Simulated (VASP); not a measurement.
# GeS: zone-centre modes as displacements

GeS (space group Pnma, No. 62), with a = 10.206 Å, b = 3.643 Å and c = 4.083 Å. Drawn are two of the zone-centre modes. The arrows give direction and relative size of each atom's displacement. Modes computed with LDA in VASP, at the computed lattice constants.

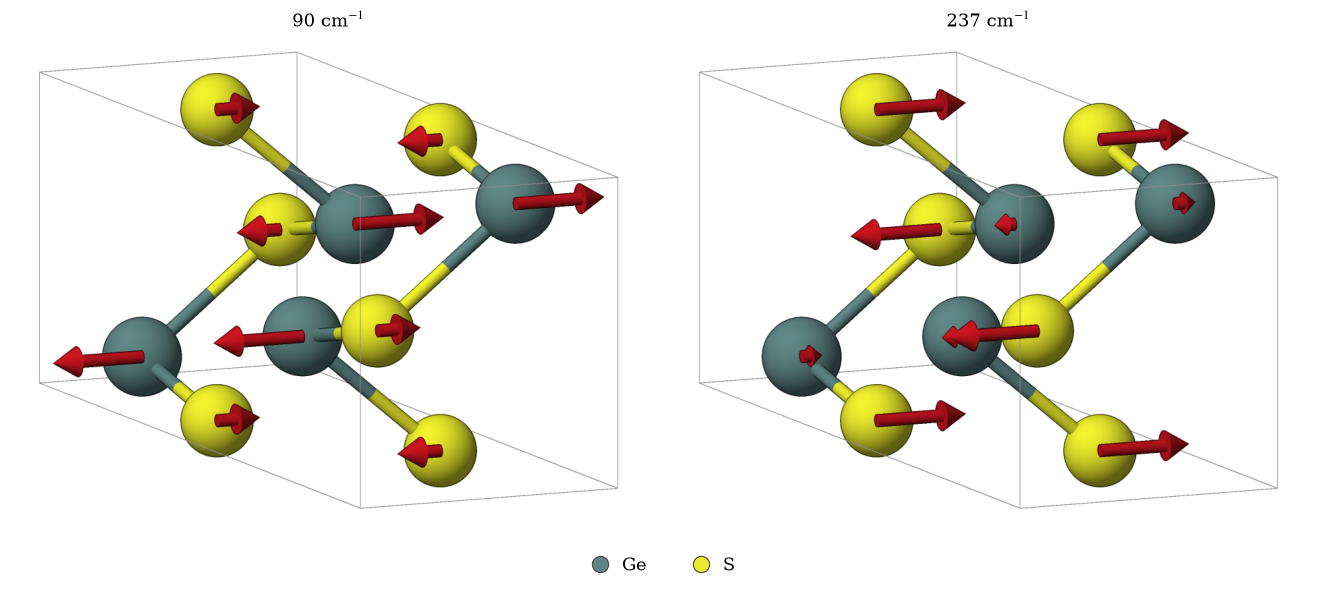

The mode at 90 cm⁻¹: Ge has 91 % of the kinetic energy. The mode at 237 cm⁻¹: S has 89 % of the kinetic energy.

Measured cost: 3.1 min on 8 MPI ranks of Intel Xeon 6975P-C (Granite Rapids), shared host (VASP, finite displacements, LDA, GeS, 8 atoms, k-mesh 2×6×6, cutoff 450 eV).
